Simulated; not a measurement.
MgO

```xyz
8
Lattice="3.2554 0.0000 0.0000 -1.6277 2.8193 0.0000 0.0000 0.0000 9.8605" Properties=species:S:1:pos:R:3 pbc="T T T"
Mg    0.0000    1.8795    9.5606
Mg    0.0000    0.0000    2.1786
Mg    0.0000    0.0000    7.1088
Mg    1.6277    0.9397    4.6304
O     0.0000    1.8795    7.6904
O     0.0000    0.0000    5.2215
O     0.0000    0.0000    0.2913
O     1.6277    0.9397    2.7602
```

Space group P6₃mc; a point of a scan over the structure, not its minimum; a structure from a database of computed crystals, not necessarily the ambient phase; not relaxed (largest force 0.8 eV/Å); computed pressure about 8 GPa in this cell; PAW files of the earlier set (soft_1).

Method: DFT PBEsol, scalar-relativistic, plane waves, PAW.

The density is the valence pseudo-density of a PAW calculation; it isn't the true density close to the nuclei.

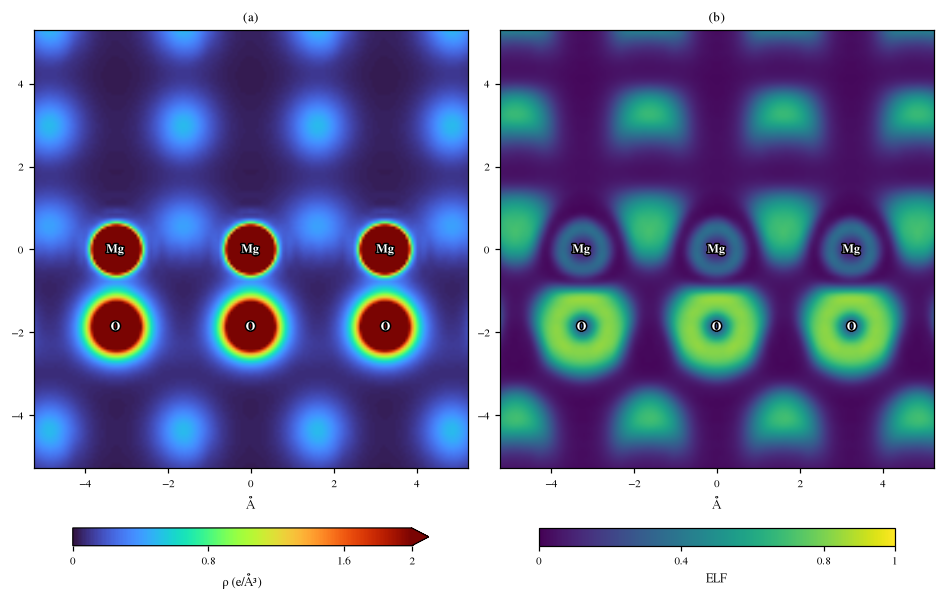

Figure 1. (a) valence charge density (pseudo); (b) electron localisation function on the (100) plane of the conventional cell.

Question: Describe what can be read from this map.

Answer: Atoms in the plane: Mg and O.
Atoms just off the plane (Mg, 0.9 Å away and O, 0.9 Å away) can leave unmarked features too.
Mg–O (1.87 Å): ρ at the midpoint is about 0.59 e/Å³; the ELF peaks at about 0.85 in the valence shell of O, 0.7 Å from its nucleus, and is about 0.40 at the midpoint: a closed-shell, largely ionic contact.
Between the atoms the lowest density in this plane is 0.03 e/Å³.

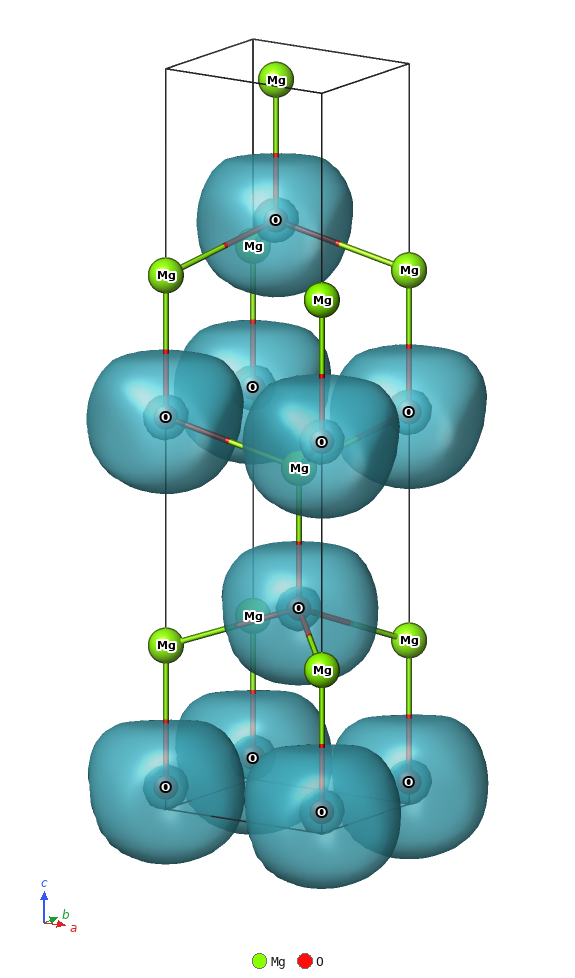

Figure 2. Isosurface of the ELF at 0.6 (cyan), seen slightly off an axis. Only the valence region is drawn (cores and ρ < 0.01 e/Å³ removed). Sticks mark near contacts.

Question: Identify the bonds, lone pairs and shells in this picture.

Answer: The ELF exceeds this value in four regions wrapped around O (the valence shell of each), counted in one cell of 8 atoms. Any copies at cell faces, edges or corners count once. Along the contacts the grid gives the following. Mg–O (1.97 Å): the ELF peaks at about 0.85 in the valence shell of O, 0.7 Å from its nucleus, and is about 0.35 at the midpoint; an ionic contact with no shared pair.

Question: Does the calculation make it a metal, or give it a gap?

Answer: It is gapped, with a Kohn–Sham gap of 3.6 eV on the k-point mesh, an upper bound to the gap of this method.

Time and hardware: the PBEsol single point behind this (8 atoms in its input) took 18 s (wall time) on 2 threads of Arm Neoverse N1, with a peak memory of 0.4 GiB. Launch command: `dft run input.yaml --threads 2 --pin off --max-ram 4096MiB --backend cpu --events-out ev --progress --plain --runs-dir out`. The host was shared with other jobs. The program was a development build.
